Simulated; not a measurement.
# A two-dimensional sheet of SnSe₂: a line through an energy map, part 2 of 2

Aim: follow the energy of a two-dimensional sheet of SnSe₂ (3 atoms in the cell) along one coordinate, thickness: height of Se3 above Se1, all heights scaled alike, with the other held at lattice constant a of the sheet (both vectors scaled alike) = 3.749 Å.

DFT PBE+D3(BJ), scalar-relativistic, plane waves, PAW. The steps go on from the part before.

## 6. The run at (3.749 Å, 3.201 Å)

The COD entry's cell or inner coordinates are ideal or old and differ from later refinements, so a difference from it is no clean test against experiment.

The input, input.yaml:

```yaml
crystal:
  lattice:
    - [3.749, 0.0, 0.0]
    - [-1.8745, 3.2467292388, 0.0]
    - [0.0, 0.0, 32.3737046298]
  atoms:
    - { symbol: Se, position: [0.6666666667, 0.3333333333, 0.4505617285] }
    - { symbol: Sn, position: [0.0, 0.0, 0.5] }
    - { symbol: Se, position: [0.3333333333, 0.6666666667, 0.5494382715] }
  periodic: [true, true, false]
basis:
  ecutwfc: 420
kpoints:
  mp_grid: { grid: [9, 9, 1] }
hamiltonian:
  xc: pbe
  dispersion: d3bj
scf:
  occupations: { method: gaussian, width: 0.02 }
output:
  forces: true
  stress: true
  eigenvalues: true
```

On the command line:

```sh
dft run input.yaml --threads 1 --pin off --max-ram 3072MiB --backend cpu --events-out ev --progress --plain --runs-dir out
```

The program printed:

```text
Warning: RAYON_NUM_THREADS=1 ignored (pool sized by the plan → 1); use --threads N
Engine: dft, aarch64-unknown-linux-gnu
Pseudopotentials: kind: paw
Pseudopotential: Se, paw, valence charge 16, recommended cutoff 420 eV (normal), Se.paw
Pseudopotential: Sn, paw, valence charge 14, recommended cutoff 420 eV (normal), Sn.paw
Functional definition: PBE
  parameter kappa = 0.804
  parameter beta = 0.06672455060314922
  exchange = pbe_x(kappa = kappa, mu = beta*pi^2/3)
  correlation = pbe_c(beta = beta)
Crystal: 3 atoms, lattice volume = 394.052 Å³
Basis set: ecut = 420 eV, 7741 PW (Γ), exchange–correlation on 54×54×450 points (8 copies of the dense FFT grid, shifted against one another)
Bands: 28, of which v1, the nominal top of the filled ones, is band 23 counted from 1 (22 counted from 0)
Symmetry: 12 space group operations
Space group: P-3m1 (ITA 164), of the structure as read, at distance tolerance 7.3e-5 Å
k-points: 12 of 81
Non-local potential: Se, projectors of the file, l = 0: 2, l = 1: 2, l = 2: 3, l = 3: 1
Non-local potential: Sn, projectors of the file, l = 0: 2, l = 1: 2, l = 2: 2, l = 3: 2
PAW form: soft (Blöchl's): semilocal exchange-correlation on the pseudo side does not see the compensation charge
PAW one-centre angular grid: Se, 590 points (default); XC on 64 Gauss nodes
PAW one-centre angular grid: Sn, 590 points (default); XC on 64 Gauss nodes
Initial density: superposition of atomic densities (neutral atoms: chi_scale 0, normalization atom), corrected by the library's trained network
Initial wavefunctions: pseudopotential atomic-orbital guess
Functional: x = pbe(κ = 0.804, μ = 0.2195149727645171), c = pbe(β = 0.06672455060314922)
SCF iter   1: F=—  HF=-16964.102824 eV  |F-HF|=—  |Δ(HF+E_count)|=         —  Δρ=7.13e-4  dr2=4.29e-3  ethr=1.77e-3  ⟨swp⟩=17.1  Hψ=2445  notcnv=0
preconditioner: auto → Resta (q_TF=auto, 1.907 Å⁻¹)  ε∞=1.6  [insulator: Δε(μ)=0.806 eV  Ē_g=9.849 eV  σ=0.020 eV  W_gap=1.00  n_scr=18 (ndim 8)  ℏωp=7.5 eV  f_vac=0.787  D(μ)=0.00/eV (n_scr^D=0)  ε∞_Penn≈1.6  vacuum switching on, ρ_ref=7.0e-3 e/Å³]
SCF iter   2: F=—  HF=-16964.101727 eV  |F-HF|=—  |Δ(HF+E_count)|=   1.10e-3  Δρ=3.98e-4  dr2=1.47e-3  ethr=9.33e-6  ⟨swp⟩=4.8  Hψ=1017  notcnv=0  defer=12
SCF iter   3: F=—  HF=-16964.101776 eV  |F-HF|=—  |Δ(HF+E_count)|=   4.90e-5  Δρ=2.17e-4  dr2=1.31e-4  ethr=3.18e-6  ⟨swp⟩=2.4  Hψ=442  notcnv=0  defer=12
SCF iter   4: F=—  HF=-16964.102319 eV  |F-HF|=—  |Δ(HF+E_count)|=   5.43e-4  Δρ=9.09e-5  dr2=2.86e-5  ethr=2.86e-7  ⟨swp⟩=3.3  Hψ=638  notcnv=0  defer=12
SCF iter   5: F=—  HF=-16964.102300 eV  |F-HF|=—  |Δ(HF+E_count)|=   1.93e-5  Δρ=3.77e-5  dr2=5.77e-6  ethr=6.23e-8  ⟨swp⟩=2.6  Hψ=490  notcnv=0  defer=12
SCF iter   6: F=—  HF=-16964.102299 eV  |F-HF|=—  |Δ(HF+E_count)|=   6.96e-7  Δρ=9.44e-6  dr2=4.28e-7  ethr=1.25e-8  ⟨swp⟩=3.0  Hψ=668  notcnv=0  defer=12
SCF iter   7: F=-16964.102299 eV  HF=-16964.102299 eV  |F-HF|=7.71e-8  |Δ(HF+E_count)|=   2.73e-7  Δρ=2.42e-6  dr2=2.46e-8  ethr=2.17e-10  ⟨swp⟩=18.2  Hψ=1992  notcnv=0
SCF 1 converged in 7 iterations: F = -16964.102299 eV  dr2 = 2.46e-8
SCF converged after 7 iterations
Free energy (F): -16964.102299 eV
Harris-Foulkes:  -16964.102299 eV  (|F-HF|=7.71e-8)
Internal energy: -16964.102299 eV  (E = F + TS)
E sigma→0 (E₀):  -16964.102299 eV
Fermi energy:    -5.407159 eV
--- Per-component energies (eV) ---
  E_band       = -1498.017092
  E_kinetic    = 425.771956
  E_local      = -107303.725576  (includes V_loc(G=0)·N_el)
  E_nonlocal   = -1222.444674
  E_hartree    = 53409.511411
  E_xc         = -590.016035
  E_vxc        = -291.566207  (∫ρ·V_xc dr)
  E_paw        = -7963.917127  (= ΣΔE_a)
  E_vpaw       = 74.931292  (= ΣTr[D̂ρ^β])
  E_aug_tail   = -0.001198  (compensation charges beyond the density's cutoff)
  E_ewald      = 46281.508560
  E_disp       = -0.789616  (pairwise vdW)
  E_smearing   = -0.000000  (= −TS)
  E_closure    = -0.000000  (closes the sum)
  Σ components = -16964.102299   (vs F -16964.102299, Δ=0.00e0)
--- Forces (eV/Å), atoms counted from 1 ---
  atom   1  Se     0.00000000    -0.00000000    -0.25072119
  atom   2  Sn     0.00000000     0.00000000     0.00000000
  atom   3  Se     0.00000000     0.00000000     0.25072119
  max |Σ_I F_I| component: 6.63e-29 eV/Å
--- 2D stress c σ (N/m, compression-positive) ---
        2.115323      -0.000000       0.000000
        0.000000       2.115323       0.000000
        0.000000       0.000000       0.000000
  P = ½ c Tr σ = 2.1153 N/m
--- Band table (eV; the first three rows and the last of 12) ---
  k-point 0: bands = ["-52.6059", "-52.6059", "-52.6059", "-52.6059", "-52.5886", "-52.5886", "-52.5883", "-52.5883", "-52.5811", "-52.5809", "-27.0814", "-27.0814", "-27.0332", "-27.0210", "-27.0210", "-19.6836", "-18.2837", "-11.6838", "-7.2548", "-6.2797", "-6.2797", "-5.8745", "-5.8745", "-4.0397", "-2.5772", "-1.0833", "-1.0833", "-0.3721"]
  k-point 1: bands = ["-52.6059", "-52.6059", "-52.6058", "-52.6058", "-52.5886", "-52.5886", "-52.5883", "-52.5883", "-52.5810", "-52.5809", "-27.0867", "-27.0754", "-27.0294", "-27.0252", "-27.0211", "-19.5562", "-18.1895", "-11.6922", "-7.3443", "-7.1790", "-6.6656", "-6.5386", "-5.8102", "-3.4854", "-1.9637", "-1.2436 (-1.2436°)", "-0.7918", "-0.2495"]
  k-point 2: bands = ["-52.6059", "-52.6059", "-52.6056", "-52.6056", "-52.5886", "-52.5886", "-52.5884", "-52.5883", "-52.5809", "-52.5808", "-27.1025", "-27.0622", "-27.0362", "-27.0194", "-27.0171", "-19.1901", "-17.9446", "-11.8413", "-8.8230", "-7.6937", "-7.2860", "-6.9413", "-5.9072", "-3.6994", "-1.7410", "-0.3913 (-0.3913°)", "-0.2679", "0.0739"]
  k-point 11: bands = ["-52.6055", "-52.6055", "-52.6054", "-52.6054", "-52.5888", "-52.5886", "-52.5886", "-52.5884", "-52.5806", "-52.5806", "-27.0948", "-27.0948", "-27.0257", "-27.0257", "-26.9962", "-17.6041", "-17.6041", "-13.1073", "-9.7195", "-9.7195", "-9.3658", "-6.8808", "-6.8808", "-4.0415", "-0.6889", "-0.6889", "0.8511", "2.4275"]
  ° read free of the cell's end (the report's vacuum.weakly_bound_levels)
```

Run time: 7.4 s. Hardware: 1 thread of Arm Neoverse V2, shared host; peak memory 0.55 GiB.

Read from this run: gap on the mesh 0.81 eV; ionisation potential 5.81 eV; electron affinity 5.00 eV.

## 7. The run at (3.749 Å, 3.367 Å)

Changes to input.yaml since step 6:

```diff
@@ -6,5 +6,5 @@
   atoms:
-    - { symbol: Se, position: [0.6666666667, 0.3333333333, 0.4505617285] }
+    - { symbol: Se, position: [0.6666666667, 0.3333333333, 0.4479979193] }
     - { symbol: Sn, position: [0.0, 0.0, 0.5] }
-    - { symbol: Se, position: [0.3333333333, 0.6666666667, 0.5494382715] }
+    - { symbol: Se, position: [0.3333333333, 0.6666666667, 0.5520020807] }
   periodic: [true, true, false]
```

On the command line:

```sh
dft run input.yaml --threads 1 --pin off --max-ram 3072MiB --backend cpu --events-out ev --progress --plain --runs-dir out
```

The program printed, cut to the lines that bear on the results:

```text
Warning: RAYON_NUM_THREADS=1 ignored (pool sized by the plan → 1); use --threads N
[...]
[... 4 set-up lines as earlier in the session ...]
[...]
Crystal: 3 atoms, lattice volume = 394.052 Å³
Basis set: ecut = 420 eV, 7741 PW (Γ), exchange–correlation on 54×54×450 points (8 copies of the dense FFT grid, shifted against one another)
Bands: 28, of which v1, the nominal top of the filled ones, is band 23 counted from 1 (22 counted from 0)
[... 2 set-up lines as earlier in the session ...]
k-points: 12 of 81
[...]
SCF iter   1: F=—  HF=-16964.074969 eV  |F-HF|=—  |Δ(HF+E_count)|=         —  Δρ=8.34e-4  dr2=6.38e-3  ethr=1.77e-3  ⟨swp⟩=15.7  Hψ=2334  notcnv=0
[...]
SCF iter   7: F=-16964.073633 eV  HF=-16964.073633 eV  |F-HF|=1.32e-7  |Δ(HF+E_count)|=   2.33e-7  Δρ=1.72e-6  dr2=9.86e-9  ethr=2.17e-10  ⟨swp⟩=17.2  Hψ=1952  notcnv=0
[...]
SCF converged after 7 iterations
Free energy (F): -16964.073633 eV
[...]
E sigma→0 (E₀):  -16964.073633 eV
Fermi energy:    -5.343660 eV
[...]
--- Forces (eV/Å), atoms counted from 1 ---
  atom   1  Se    -0.00000000    -0.00000000     0.57587648
  atom   2  Sn     0.00000000     0.00000000     0.00000000
  atom   3  Se    -0.00000000     0.00000000    -0.57587648
[...]
--- 2D stress c σ (N/m, compression-positive) ---
        0.880329       0.000000       0.000000
        0.000000       0.880329       0.000000
        0.000000       0.000000       0.000000
  P = ½ c Tr σ = 0.8803 N/m
--- Band table (eV; the first three rows and the last of 12) ---
[...]
  ° read free of the cell's end (the report's vacuum.weakly_bound_levels)
```

Wall time 7.3 s (1 thread of Arm Neoverse V2, shared host); peak memory 0.55 GiB.

From the log: gap on the mesh 0.55 eV (a mesh can miss band crossings, so it may be none).

## 8. The line in numbers

This closing draws on all 2 parts.

| thickness: height of Se3 above Se1, all heights scaled alike (Å) | step | energy (meV/atom) | slope (meV/atom per Å) | band gap on the k-mesh (eV) |
| --- | --- | --- | --- | --- |
| 2.951 | 3 | 81 | −566 | 1.18 |
| 3.034 | 4 | 41 | −398 | 1.06 |
| 3.118 | 5 | 14 | −236 | 0.93 |
| 3.201 | 6 | 0.9 | −84 | 0.81 |
| 3.284 | – | 0 | 59 | 0.68 |
| 3.367 | 7 | 10 | 192 | 0.55 |
| 3.450 | – | 32 | 314 | 0.41 |

Energies count from the lowest point of the line. Rows without a step come from runs not printed here or follow by symmetry. Slopes come from the forces (and the stress, where the cell changes), not from differences of energies.

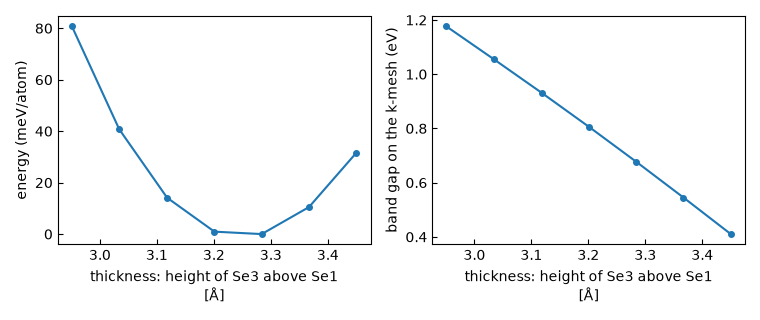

Energy and band gap on the k-mesh along the line.

**Reading.** Along the line the energy is lowest at 3.284 Å. Energies and slopes round the minimum, fitted together, put the minimum at 3.2487 Å, with a curvature of about 1700 meV/atom per Å². The highest point computed, at 2.951 Å, lies 81 meV/atom above the lowest. This is one cut through a surface in two coordinates; the map's lowest point lies off it.

The gaps are Kohn-Sham values of a semilocal functional, not quasiparticle or optical gaps. Such gaps usually fall short of the measured ones.
